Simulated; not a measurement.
**AlGeH2+ (triplet): trial inputs and their diagnosis**

3 inputs are run for AlGeH2+ (triplet) as typed; the log has to tell whether the result can be used and what must change.

Computed with an electronic-structure code, Gaussian basis. Level: the settings change from run to run.

28 further runs of the same task are left out: 2 for a known fault of the program, 15 that didn't finish, 11 set aside as unsound or not needed. Runs told in other sessions of the task aren't counted.

## 1. What is computed

The geometry is a PBE0/def2-TZVP stationary point (not a proven minimum) of the parent state, kept for this charge and spin. No spin-orbit coupling is included. The filled d shell of Ge may be among the frozen orbitals whatever the setting's name suggests.

4 atoms, charge 1, spin multiplicity 3.

Atoms are counted from 1 here; the program's logs count them from 0.

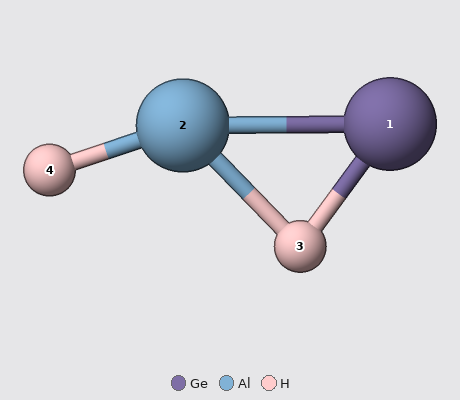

The structure; germanium purple, aluminium light blue, hydrogen pink; atoms are numbered from 1 in the order of the file.

Coordinates:

```xyz
4
AlGeH2
Ge    0.0000    0.0033    0.6730
Al    0.0000   -0.0735   -1.6769
H     0.0000    1.3546   -0.4035
H     0.0000    0.3737   -3.2099
```

## 2. Try 1

in.yaml reads:

```yaml
crystal:
  periodic: [false, false, false]
  atoms:
    - {symbol: Ge, position_ang: [0.000000, 0.003318, 0.673029]}
    - {symbol: Al, position_ang: [0.000000, -0.073496, -1.676950]}
    - {symbol: H, position_ang: [0.000000, 1.354593, -0.403542]}
    - {symbol: H, position_ang: [0.000000, 0.373709, -3.209907]}
basis:
  gaussian: {orbitals: cc-pVDZ}
total_charge: 1
magnetization: {spin_polarized: false, initial_magnetization: 2}
correlation: {method: ccsd_t, frozen_orbitals: {Ge: 20}}
scf: {omitted_lower_state_checks: [cluster_reference]}
```

Started as:

```sh
$ dft run in.yaml --threads 1 --pin off --events-out ev --progress --plain --max-ram 2393MiB
```

Output:

```text
Functional definition: HF
  name "HF"
  cite "Fock, Z. Phys. 61, 126 (1930) doi:10.1007/BF01340294"
  parent pbe
  exchange = exact_x
  correlation = 0
these checks for a lower state are left out or cut short: cluster_reference
Error: "frozen_orbitals" has no count for Al
```

Run time: 0.03 s. Hardware: 1 thread of Arm Neoverse V1, shared host.

What is wrong: The run was refused. The frozen-orbital counts are incomplete or too large. Cure: leave frozen_orbitals out, or give each element a count that its core has.

## 3. Try 2

in.yaml reads:

```yaml
crystal:
  periodic: [false, false, false]
  atoms:
    - {symbol: Ge, position_ang: [0.000000, 0.003318, 0.673029]}
    - {symbol: Al, position_ang: [0.000000, -0.073496, -1.676950]}
    - {symbol: H, position_ang: [0.000000, 1.354593, -0.403542]}
    - {symbol: H, position_ang: [0.000000, 0.373709, -3.209907]}
basis:
  gaussian: {orbitals: cc-pVDZ}
total_charge: 1
magnetization: {spin_polarized: false, initial_magnetization: 2}
correlation: {method: sc_nevpt2, electrons: valence, active_space: {window: {electrons: 4, orbitals: 4}, places: [1, 2]}}
```

The command is unchanged.

Output:

```text
Error: invalid value for `correlation.active_space`: name one of window, places and ras
```

Wall time 0.03 s (1 thread of Arm Neoverse V1, shared host).

Diagnosis: The run was refused. The active space is defined twice. Cure: keep one definition.

## 4. Try 3

in.yaml reads:

```yaml
crystal:
  periodic: [false, false, false]
  atoms:
    - {symbol: Ge, position_ang: [0.000000, 0.003318, 0.673029]}
    - {symbol: Al, position_ang: [0.000000, -0.073496, -1.676950]}
    - {symbol: H, position_ang: [0.000000, 1.354593, -0.403542]}
    - {symbol: H, position_ang: [0.000000, 0.373709, -3.209907]}
basis:
  gaussian: {orbitals: cc-pVDZ}
total_charge: 1
magnetization: {spin_polarized: false, initial_magnetization: 2}
correlation: {active_space: {window: {electrons: 4, orbitals: 4}, states: [{multiplicity: 3, irrep: 12, weights: [1]}]}}
scf: {lower_state_search: light}
```

Same command.

Output:

```text
Functional definition: HF
  name "HF"
  cite "Fock, Z. Phys. 61, 126 (1930) doi:10.1007/BF01340294"
  parent pbe
  exchange = exact_x
  correlation = 0
the irreps are read with x along [0.000, 1.000, 0.000], y along [0.000, 0.000, 1.000] and z along [1.000, 0.000, 0.000] of the geometry given
1071 factors; integrals over basis functions are off by at most 1.6e-7 eV
mean field evaluation 1: about -63077.4380 eV, gradient 8.6e0 eV
mean field evaluation 2: about -63077.4428 eV, gradient 8.6e0 eV
mean field evaluation 4: about -63078.2349 eV, gradient 1.1e0 eV
mean field evaluation 8: about -63078.2525 eV, gradient 9.1e-3 eV
mean field evaluation 16: about -63078.2112 eV, gradient 6.2e-1 eV
mean field -63078.25246214 eV, -2318.0830220085 hartree, gradient 2.7e-6 eV, S^2 2.000000; 2 other end points of the search recorded, 0 dependent functions left out
reference -63078.25246214 eV, -2318.0830220085 hartree; 24, 22 occupied and 31, 33 virtual orbitals, 1071 factors
Error: the irrep 12 is not accepted for these orbitals, which take A', A'', or 1 to 2
```

Run time: 1.8 s. Hardware: 1 thread of Arm Neoverse V1, shared host.

What is wrong: The run stopped with an error. The symmetry label isn't among those of the (sub)group in which the program labels its orbitals. Fix: name an irrep that the log lists.

## 5. How the runs ended

| try | level | ended | cause | time |
| --- | --- | --- | --- | --- |
| 1 | CCSD(T) on ROHF/cc-pVDZ | refused | the frozen-orbital counts are incomplete or too large | 0.03 s |
| 2 | NEVPT2(4,4)/cc-pVDZ | refused | the active space is defined twice | 0.03 s |
| 3 | CASSCF(4,4)/cc-pVDZ | stopped by an error | the symmetry label isn't among those of the (sub)group in which the program labels its orbitals | 1.8 s |

2 refused, 1 stopped by an error.
